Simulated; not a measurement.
## TiAl (Pm-3m): a soft mode frozen in

Wanted: the energy along a soft mode of TiAl (Pm-3m) and the structure at the end.

Method: DFT LDA, scalar-relativistic, plane waves, PAW.

The database entry behind the starting cell lists a temperature of 1381 K, so it need not match the best structure at ambient conditions.

### Step 1. The structure

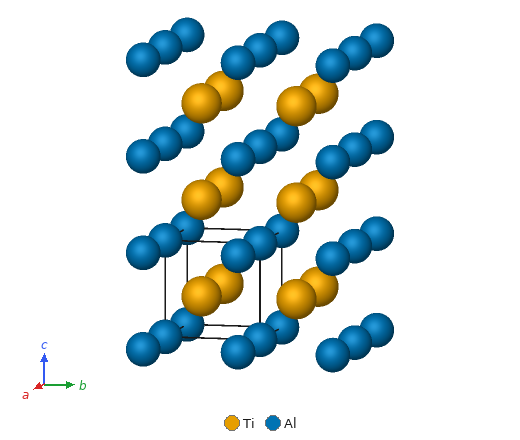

The cell as given, slightly off an axis (titanium orange, aluminium blue). 2×2×3 cells are drawn. Some periodic images of atoms are drawn too.

### Step 2. Response at finite wavevector

The cell comes from relaxations at this level that are not shown. Stability and thermal properties need the whole zone. Linear response on a 4×4×4 q mesh gives force constants as far as a supercell of that size would.

Input file input.yaml:

```yaml
crystal:
  lattice:
    - [3.1242198621, 0.0, 0.0]
    - [0.0, 3.1242198621, 0.0]
    - [0.0, 0.0, 3.1242198621]
  atoms:
    - { symbol: Ti, position: [0.5, 0.5, 0.5] }
    - { symbol: Al, position: [0.0, 0.0, 0.0] }
kpoints:
  mp_grid: { grid: [16, 16, 16] }
hamiltonian:
  xc: lda
scf:
  occupations: { method: methfessel_paxton, width: 0.2 }
output:
  eigenvalues: true
phonons:
  method: dfpt
  qmesh: [4, 4, 4]
  temperatures: { t_max: 1000, t_step: 50 }
  qpath:
    path:
      - [[0.0, 0.0, 0.0], [0.0, 0.5, 0.0], [0.5, 0.5, 0.0], [0.0, 0.0, 0.0], [0.5, 0.5, 0.5], [0.0, 0.5, 0.0]]
      - [[0.5, 0.5, 0.5], [0.5, 0.5, 0.0]]
    npoints: 10
```

The run is started by

```
$ dft run input.yaml --threads 4 --pin off --max-ram 7168MiB --backend cpu --events-out ev --progress --plain --runs-dir out
```

Numbers of over 12 decimals in the logs are rounded to 6 here.

The program printed:

```text
Engine: dft, aarch64-unknown-linux-gnu
Pseudopotentials: kind: paw
Pseudopotential: Ti, paw, valence charge 12, recommended cutoff 420 eV (normal), Ti.paw
Pseudopotential: Al, paw, valence charge 3, recommended cutoff 420 eV (normal), Al.paw
Functional definition: SPW92
  exchange = slater_x
  correlation = pw_c
Crystal: 2 atoms, lattice volume = 30.495 Å³
Basis set: ecut = 420 eV, 619 PW (Γ), exchange–correlation on 48×48×48 points (8 copies of the dense FFT grid, shifted against one another)
Bands: 12, of which v1, the nominal top of the filled ones, is band 8 counted from 1 (7 counted from 0)
Symmetry: 48 space group operations
k-points: 165 of 4096
Non-local potential: Ti, projectors of the file, l = 0: 3, l = 1: 2, l = 2: 3, l = 3: 1
Non-local potential: Al, projectors of the file, l = 0: 2, l = 1: 2, l = 2: 1
PAW form: soft (Blöchl's): semilocal exchange-correlation on the pseudo side does not see the compensation charge
PAW frozen core: Ti, regenerated for the run's functional, and the local potential with it (the file was generated under x = pbe(κ = 0.804, μ = 0.219515), c = pbe(β = 0.066725))
PAW frozen core: Al, regenerated for the run's functional, and the local potential with it (the file was generated under x = pbe(κ = 0.804, μ = 0.219515), c = pbe(β = 0.066725))
PAW one-centre angular grid: Ti, 590 points (default); XC on 64 Gauss nodes
PAW one-centre angular grid: Al, 110 points (default); XC on 64 Gauss nodes
Initial density: superposition of atomic densities (neutral atoms: chi_scale 0, normalization atom), corrected by the library's trained network
Initial wavefunctions: pseudopotential atomic-orbital guess
Functional: x = slater, c = lda
SCF iter   1: F=—  HF=-2963.745154 eV  |F-HF|=—  |Δ(HF+E_count)|=         —  Δρ=8.54e-3  dr2=3.36e-2  ethr=1.77e-3  ⟨swp⟩=5.0  Hψ=10186  notcnv=0
preconditioner: auto → none  [metal: Δε(μ)=0.009 eV  Ē_g=5.461 eV  σ=0.200 eV  W_gap=0.04  n_scr=6 (ndim 8)  ℏωp=17.8 eV  f_vac=0.000  D(μ)=2.51/eV (n_scr^D=26)  sad-step TF]
SCF iter   2: F=—  HF=-2963.741270 eV  |F-HF|=—  |Δ(HF+E_count)|=   3.88e-3  S|Δr|=    0.00e0  Δρ=5.92e-3  dr2=1.77e-2  ethr=2.24e-4  ⟨swp⟩=1.0  Hψ=3300  notcnv=0
SCF iter   3: F=—  HF=-2963.737111 eV  |F-HF|=—  |Δ(HF+E_count)|=   4.16e-3  S|Δr|=    0.00e0  Δρ=5.34e-4  dr2=2.65e-5  ethr=1.18e-4  ⟨swp⟩=2.0  Hψ=2302  notcnv=0
SCF iter   4: F=—  HF=-2963.737129 eV  |F-HF|=—  |Δ(HF+E_count)|=   1.74e-5  S|Δr|=    0.00e0  Δρ=5.48e-5  dr2=7.93e-7  ethr=1.77e-7  ⟨swp⟩=2.4  Hψ=2932  notcnv=0
SCF iter   5: F=—  HF=-2963.737127 eV  |F-HF|=—  |Δ(HF+E_count)|=   1.85e-6  S|Δr|=    0.00e0  Δρ=1.33e-5  dr2=4.66e-8  ethr=5.28e-9  ⟨swp⟩=2.5  Hψ=3227  notcnv=0
SCF iter   6: F=—  HF=-2963.737127 eV  |F-HF|=—  |Δ(HF+E_count)|=   1.54e-8  S|Δr|=    0.00e0  Δρ=1.06e-6  dr2=6.30e-10  ethr=3.11e-10  ⟨swp⟩=2.3  Hψ=3157  notcnv=0
SCF iter   7: F=—  HF=-2963.737127 eV  |F-HF|=—  |Δ(HF+E_count)|=  2.01e-10  S|Δr|=    0.00e0  Δρ=1.51e-7  dr2=1.04e-11  ethr=4.20e-12  ⟨swp⟩=2.1  Hψ=2509  notcnv=0
SCF iter   8: F=-2963.737127 eV  HF=-2963.737127 eV  |F-HF|=1.82e-12  |Δ(HF+E_count)|=  1.82e-12  S|Δr|=    0.00e0  Δρ=1.26e-8  dr2=7.71e-14  ethr=1.00e-12  ⟨swp⟩=4.6  Hψ=6135  notcnv=0
the search or the solves at the SCF's close seem to have found levels that the self-consistency loop had missed (the run counts 1). By its estimate they hold under 1e-12 electrons; where the run keeps them, the occupations were computed again with them
SCF 1 converged in 8 iterations: F = -2963.737127 eV  dr2 = 7.71e-14
  greatest PAW one-centre occupation: 0.999 electrons in one spin orbital (limit 2), on the Ti atom at site 0 (counted from 0), in its partial waves of l = 0
phonons: the bands overlap, so this run is a metal and interpolates without the dipole-dipole term. If the crystal is really an insulator or semiconductor, its LO-TO splitting is missing
NSCF: frozen V_eff on 165 k-points
NSCF: frozen V_eff on 405 k-points
DFPT response loops at q = (0, 0, 0) (fractional): preconditioner auto → Kerker (q_TF=auto, 2.424 Å⁻¹) (partly filled bands, converged f_vac=0.000); β = 1.00, the filter's whole step (`scf.mixing.beta` (0.50) is not read by the response loops under this deck's `scf.mixing.preconditioner`; to damp them name `kerker` or `kerker_dos`, under which they read `scf.mixing.beta`, and type it under 1.00, their step now; both keys bind the ground state too); Broyden in place of MSR1
NSCF: frozen V_eff on 2592 k-points
DFPT response loops at q = (0, 0, 0.25) (fractional): mixed as the last ones told, above
NSCF: frozen V_eff on 1458 k-points
DFPT response loops at q = (0, 0, -0.5) (fractional): mixed as the last ones told, above
NSCF: frozen V_eff on 4608 k-points
DFPT response loops at q = (0, 0.25, 0.25) (fractional): mixed as the last ones told, above
NSCF: frozen V_eff on 2592 k-points
DFPT response loops at q = (0, 0.25, -0.5) (fractional): mixed as the last ones told, above
NSCF: frozen V_eff on 1458 k-points
DFPT response loops at q = (0, -0.5, -0.5) (fractional): mixed as the last ones told, above
NSCF: frozen V_eff on 4352 k-points
DFPT response loops at q = (0.25, 0.25, 0.25) (fractional): mixed as the last ones told, above
NSCF: frozen V_eff on 4608 k-points
DFPT response loops at q = (0.25, 0.25, -0.5) (fractional): mixed as the last ones told, above
NSCF: frozen V_eff on 2592 k-points
DFPT response loops at q = (0.25, -0.5, -0.5) (fractional): mixed as the last ones told, above
NSCF: frozen V_eff on 810 k-points
DFPT response loops at q = (-0.5, -0.5, -0.5) (fractional): mixed as the last ones told, above
SCF converged after 8 iterations
Stability not checked: this state was not tested for a lower state beside it, because cold or Methfessel-Paxton smearing, or corrected tetrahedra, fill the levels in a way that the test cannot read (fill_not_monotonic; see scf.lower_state_search)
Free energy (F): -2963.737127 eV
Harris-Foulkes:  -2963.737127 eV  (|F-HF|=1.82e-12)
Internal energy: -2963.734004 eV  (E = F + TS)
E sigma→0 (E₀):  -2963.736346 eV
Entropy (-TS):   -0.003122 eV (-1.561 meV/atom)
Fermi energy:    11.874417 eV
--- Per-component energies (eV) ---
  E_band       = -152.902420
  E_kinetic    = 298.568270
  E_local      = -999.562513  (includes V_loc(G=0)·N_el)
  E_nonlocal   = 24.134954
  E_hartree    = 426.655434
  E_xc         = -137.244378
  E_vxc        = -152.529179  (∫ρ·V_xc dr)
  E_paw        = -1443.199509  (= ΣΔE_a)
  E_vpaw       = -176.824910  (= ΣTr[D̂ρ^β])
  E_aug_tail   = 0.000099  (compensation charges beyond the density's cutoff)
  E_ewald      = -1133.468028
  E_core_change = 0.381667  (= ΣΔE_core)
  E_smearing   = -0.003122  (= −TS)
  E_closure    = 0.000000  (closes the sum)
  Σ components = -2963.737127   (vs F -2963.737127, Δ=0.00e0)
--- Band table (eV; the first three rows and the last of 165) ---
  k-point 0: bands = [... 4 lower, 2.4397, 10.3302, 10.3302, 13.7448, 13.7448, 13.7448, 16.5422, 16.5422]
  k-point 1: bands = [... 4 lower, 2.5050, 10.3038, 10.3600, 13.6278, 13.6278, 13.7531, 16.2658, 16.7047]
  k-point 2: bands = [... 4 lower, 2.6995, 10.1963, 10.4468, 13.3439, 13.3439, 13.7768, 15.6783, 17.1271]
  k-point 164: bands = [... 4 lower, 8.6310, 8.6310, 8.6310, 12.7342, 14.8850, 14.8850, 15.0034, 15.0034]
--- Phonons (Γ-DFPT): 2 representative perturbations + reference (Σ response iterations 6) ---
  ASR residual: 4.707e-6 → 0.000e0 eV/Å²; symmetrization residual: 4.220e-7 eV/Å²
  ASR residual per site (eV/Å²): 4.71e-6 3.95e-7
  Γ frequencies (cm⁻¹): 0.00 0.00 0.00 327.68 327.68 327.68
--- Phonons (arbitrary-q DFPT): 10 irreducible q on the 4×4×4 mesh ---
  q = [0.0000, 0.0000, 0.0000] (star 1, of the zone-centre solve; hermiticity 1.24e-7, symmetrization 2.69e-13): -0.00 -0.00 0.00 327.68 327.68 327.68
  q = [0.0000, 0.0000, 0.2500] (star 6, 4 solved perturbations in 4032 linear systems a pass and spin channel, the states on 1296 of 4096 k-point pairs; hermiticity 1.93e-7, symmetrization 6.32e-13): 113.09 113.09 129.64 310.20 310.20 310.26
  q = [0.0000, 0.0000, -0.5000] (star 3, 4 solved perturbations in 2268 linear systems a pass and spin channel, the states on 729 of 4096 k-point pairs; hermiticity 3.77e-14, symmetrization 5.90e-13): 209.06 209.06 216.61 265.46 268.49 268.49
  q = [0.0000, 0.2500, 0.2500] (star 12, 4 solved perturbations in 7056 linear systems a pass and spin channel, the states on 2304 of 4096 k-point pairs; hermiticity 3.97e-7, symmetrization 1.43e-14): -77.91 151.05 217.13 272.79 302.25 347.34
  q = [0.0000, 0.2500, -0.5000] (star 12, 6 solved perturbations on 1296 of 4096 k-point pairs; hermiticity 2.17e-7, symmetrization 8.16e-15): 69.52 108.54 211.79 276.46 329.04 331.79
  q = [0.0000, -0.5000, -0.5000] (star 3, 4 solved perturbations in 2268 linear systems a pass and spin channel, the states on 729 of 4096 k-point pairs; hermiticity 4.61e-7, symmetrization 3.90e-14): -126.94 -126.94 215.58 288.64 350.10 350.10
  q = [0.2500, 0.2500, 0.2500] (star 8, 2 solved perturbations on 2176 of 4096 k-point pairs; hermiticity 1.29e-7, symmetrization 6.13e-13): 105.27 105.27 187.67 305.12 321.27 321.27
  q = [0.2500, 0.2500, -0.5000] (star 12, 4 solved perturbations in 7056 linear systems a pass and spin channel, the states on 2304 of 4096 k-point pairs; hermiticity 2.92e-7, symmetrization 6.75e-13): 109.63 112.85 215.14 268.06 327.05 336.02
  q = [0.2500, -0.5000, -0.5000] (star 6, 4 solved perturbations in 4032 linear systems a pass and spin channel, the states on 1296 of 4096 k-point pairs; hermiticity 1.57e-8, symmetrization 2.55e-13): 61.78 61.78 225.08 266.35 320.99 320.99
  q = [-0.5000, -0.5000, -0.5000] (star 1, 2 solved perturbations on 405 of 4096 k-point pairs; hermiticity 1.12e-13, symmetrization 2.94e-12): 195.44 195.44 195.44 244.64 244.64 244.64
  sum rule: each row above includes the acoustic sum rule's correction from the zone centre's row sums; it moved no ω² by more than (0.16 cm⁻¹)²
  mesh force constants: q→R imaginary residual 4.30e-18; ASR residual 4.707e-6 → 0.000e0 eV/Å²; symmetrization residual 3.553e-15 eV/Å²
  interpolated dispersion: 62 rows × 6 modes
  density of states and harmonic sums: on the 20×20×20 q-mesh, interpolated from the force constants of a 4×4×4 supercell (no non-analytic term)
  largest difference from the sums on the solved wave vectors: F 1.14e-2 eV, S 2.19e-5 and C_V 1.05e-5 eV/K
  zero-point energy: 0.080692 eV/cell   skipped modes (ω ≤ 0): 135, of them read as no rigid motion or as one in doubt: 132 (4.498e-1 modes/cell left out, lowest -126.94 cm⁻¹)   left out of the sums: 7.50e-2 of the cell's modes: C_V's classical limit lies that fraction below 3 k_B per atom; for a crystal, a wire or a layer, F and S can be off by more, and a phonons.interpolated_qmesh denser along its periods is the remedy for the sampling
```

It took 4.7 min on 4 threads of Arm Neoverse V2, shared host; peak memory 2.2 GiB.

Reading the cycles: dr2 is the Hartree energy of the density residual (eV), the measure of convergence; HF is the Harris–Foulkes estimate of the energy, which meets the free energy F at convergence.

This step gave:

- volume per atom: 15.25 Å³
- gap on the k-mesh: 0 eV
- sum-rule residual before enforcement: 4.71e-6 eV/Å²
- lowest frequency on the path: -126.9 cm⁻¹
- point group: m-3m
- highest frequency on the path or at a solved wavevector: 352.6 cm⁻¹
- highest optical mode at the zone centre (no LO-TO term): 327.7 cm⁻¹
- lowest optical zone-centre mode: 327.7 cm⁻¹
- lowest mode on the q mesh (acoustic modes at Γ apart): -126.9 cm⁻¹

Frequencies (cm⁻¹) solved at each irreducible wavevector; negative means imaginary. Frequencies by wavevector, by row:

```csv
q in reciprocal lattice units,star,mode 1,mode 2,mode 3,mode 4,mode 5,mode 6
0 0 0,1,0,0,0,327.7,327.7,327.7
0 0 0.25,6,113.1,113.1,129.6,310.2,310.2,310.3
0 0 -0.5,3,209.1,209.1,216.6,265.5,268.5,268.5
0 0.25 0.25,12,-77.9,151.1,217.1,272.8,302.2,347.3
0 0.25 -0.5,12,69.5,108.5,211.8,276.5,329,331.8
0 -0.5 -0.5,3,-126.9,-126.9,215.6,288.6,350.1,350.1
0.25 0.25 0.25,8,105.3,105.3,187.7,305.1,321.3,321.3
0.25 0.25 -0.5,12,109.6,112.8,215.1,268.1,327.1,336
0.25 -0.5 -0.5,6,61.8,61.8,225.1,266.4,321,321
-0.5 -0.5 -0.5,1,195.4,195.4,195.4,244.6,244.6,244.6
```

Interpolated from a 4×4×4 q mesh. The phonon branches at the labelled points (cm⁻¹):

```csv
point,branch 1,branch 2,branch 3,branch 4,branch 5,branch 6
Γ,0,0,0,328,328,328
X,209,209,217,266,268,268
M,-127,-127,216,289,350,350
Γ,0,0,0,328,328,328
R,195,195,195,245,245,245
X,209,209,217,266,268,268
jump to R,195,195,195,245,245,245
M,-127,-127,216,289,350,350
```

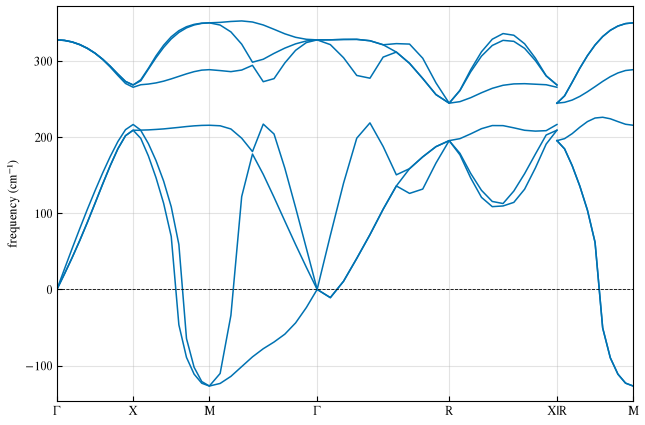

Phonon branches along the path.

Symmetry leaves 10 wavevectors to solve. The lowest mode among them, the acoustic zeros apart, lies at q = (0, -0.5, -0.5) and is imaginary, 126.9i cm⁻¹, so the energy falls along it.

### Step 3. The mode frozen in, largest atomic shift 0 Å

The mode followed lies at q = (0, -0.5, -0.5) with frequency 126.9i cm⁻¹ and is 2-fold degenerate, the softest among the wavevectors solved. At small amplitude the distorted cell has space group no. 51 by a symmetry search on the positions. The undistorted cell that holds it gives the zero of energy on the same k mesh.

System of this step: TiAl. Symmetry: Pm-3m, No. 221, cubic system. Conventional cell: a = 3.124 Å, b = 3.124 Å, c = 3.124 Å, α = 90.00°, β = 90.00°, γ = 90.00°. Nearest to Ti lie 8 Al at 2.71 Å. Nearest to Al lie 8 Ti at 2.71 Å. Farther neighbours are not listed.

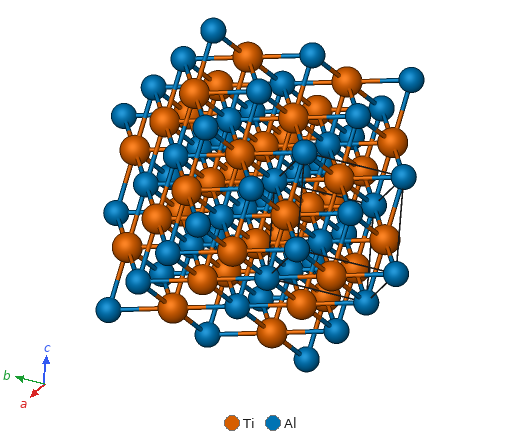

The cell of this step (titanium orange, aluminium blue). 3×2×2 cells are drawn. Some periodic images of atoms are drawn too.

Input file input.yaml:

```yaml
crystal:
  lattice:
    - [-3.1242198621, 0.0, 0.0]
    - [0.0, -3.1242198621, -3.1242198621]
    - [0.0, -3.1242198621, 3.1242198621]
  atoms:
    - { symbol: Ti, position: [0.5, 0.0, 0.5] }
    - { symbol: Ti, position: [0.5, 0.5, 0.0] }
    - { symbol: Al, position: [1.0, 1.0, 0.0] }
    - { symbol: Al, position: [1.0, 0.5, 0.5] }
kpoints:
  mp_grid: { grid: [14, 10, 10] }
hamiltonian:
  xc: lda
scf:
  occupations: { method: methfessel_paxton, width: 0.2 }
output:
  forces: true
  stress: true
  eigenvalues: true
```

The program printed:

```text
[...]
Crystal: 4 atoms, lattice volume = 60.989 Å³
Basis set: ecut = 420 eV, 1195 PW (Γ)
Bands: 19, of which v1, the nominal top of the filled ones, is band 15 counted from 1 (14 counted from 0)
Symmetry: 32 space group operations
[...]
k-points: 168 of 1400
[...]
--- Band table (eV; the first three rows and the last of 168) ---
  k-point 0: bands = [... 11 lower, 9.8447, 10.3304, 10.3310, 10.3646, 12.5650, 12.5650, 13.7456, 13.7456]
  k-point 1: bands = [... 11 lower, 9.8562, 10.3178, 10.3501, 10.8231, 12.5613, 12.5919, 13.5898, 13.6374]
  k-point 2: bands = [... 11 lower, 9.8896, 10.2800, 10.3912, 11.3365, 12.5569, 12.6704, 13.1665, 13.3906]
  k-point 167: bands = [... 11 lower, 9.8443, 9.8452, 9.8452, 10.3656, 10.3656, 12.5649, 12.5649, 12.5655]
[key lines of the parts left out:]
SCF converged after 6 iterations
Free energy (F): -5927.476264 eV
Fermi energy:    11.876013 eV
P = ⅓ Tr σ = -0.0220 GPa (-0.220 kbar)
```

Elapsed: 2.3 s, on 4 threads; peak memory 0.43 GiB.

Numbers from this step:

```yaml
pressure: -0.02203 GPa
energy_from_the_undistorted_cell: 0 meV/atom
```

The run ends at a pressure of -0.02 GPa.

### Step 4. The mode frozen in, largest atomic shift 0.22 Å

The atoms are moved along the unstable eigenvector, the largest shift by 0.22 Å, with the cell fixed.

input.yaml, the sections that differ from step 3:

```yaml
crystal:
  lattice:
    - [-3.1242198621, 0.0, 0.0]
    - [0.0, -3.1242198621, -3.1242198621]
    - [0.0, -3.1242198621, 3.1242198621]
  atoms:
    - { symbol: Ti, position: [0.5, -0.0497844009, 0.5] }
    - { symbol: Ti, position: [0.5, 0.5497844009, 0.0] }
    - { symbol: Al, position: [1.0, 1.0497927479, 0.0] }
    - { symbol: Al, position: [1.0, 0.4502072521, 0.5] }
# kpoints, hamiltonian, scf, output: as in step 3
```

The program printed:

```text
[...]
Crystal: 4 atoms, lattice volume = 60.989 Å³
Basis set: ecut = 420 eV, 1195 PW (Γ)
Bands: 19, of which v1, the nominal top of the filled ones, is band 15 counted from 1 (14 counted from 0)
Symmetry: 8 space group operations
[...]
k-points: 288 of 1400
[...]
--- Band table (eV; the first three rows and the last of 288) ---
  k-point 0: bands = [... 11 lower, 9.7094, 10.4099, 10.4511, 10.6891, 12.5166, 12.6104, 13.6163, 13.9130]
  k-point 1: bands = [... 11 lower, 9.7283, 10.4280, 10.4787, 10.9702, 12.5079, 12.6268, 13.6050, 13.6329]
  k-point 2: bands = [... 11 lower, 9.7787, 10.4277, 10.5484, 11.4033, 12.4911, 12.6678, 13.0882, 13.5623]
  k-point 287: bands = [... 11 lower, 9.5146, 9.7045, 9.7045, 10.7692, 10.7692, 12.5675, 12.5675, 12.9055]
[key lines of the parts left out:]
SCF converged after 6 iterations
Free energy (F): -5927.560912 eV
Fermi energy:    11.686654 eV
P = ⅓ Tr σ = 0.8594 GPa (8.594 kbar)
```

Run time: 5 s. Hardware: 4 threads; peak memory 0.54 GiB.

Numbers from this step:

```yaml
pressure: 0.8594 GPa
energy_from_the_undistorted_cell: -20.46 meV/atom
```

The energy, extrapolated to zero smearing, is -20.46 meV/atom against the undistorted cell.

The run ends at a pressure of 0.86 GPa, with forces up to 0.23 eV/Å.

### Step 5. Energy along the mode, all amplitudes (two of the runs are shown above)

An imaginary frequency means negative curvature, so the energy should fall and then rise again as anharmonic terms take over.

This step gave:

```yaml
depth_at_the_lowest_point_sampled: 20.46 meV/atom
largest_atomic_shift_at_that_point: 0.22 Å
```

The energy from the parent by largest atomic shift:

```csv
largest atomic shift (Å),energy from the parent (meV/atom)
0.000,0
0.040,-1.59
0.080,-5.53
0.140,-13.2
0.220,-20.5
0.320,-14.8
0.450,32.1
```

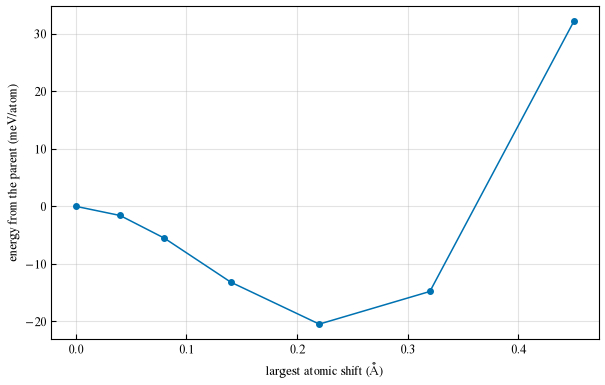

Energy from the parent against largest atomic shift.

Displacement at unit largest shift by atom:

```csv
atom,x (Å),y (Å),z (Å),size
Ti1,0.000,0.707,0.707,1.000
Ti2,0.000,-0.707,-0.707,1.000
Al3,0.000,-0.707,-0.707,1.000
Al4,0.000,0.707,0.707,1.000
```

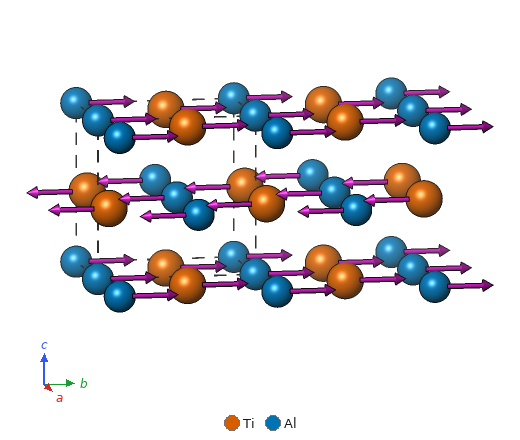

Displacement at unit largest shift as arrows, the longest 1.000 Å. 2×2×1 cells are drawn. Some periodic images of atoms are drawn too.

The lowest of the steps tried is at 0.22 Å, 20.5 meV/atom below the parent; the bottom of the well need not coincide with a step.

(Part 1 of 2 ends here.)

[Logs are printed without paths, hosts, clocks, repeated set-up lines and the standing remarks that a program may print on its own settings, such as how far it seeks lower states.]

[Hosts, paths, dates, database ids (printed as entryN), source tags and the programs' standing remarks are cut or masked in the printed files.]
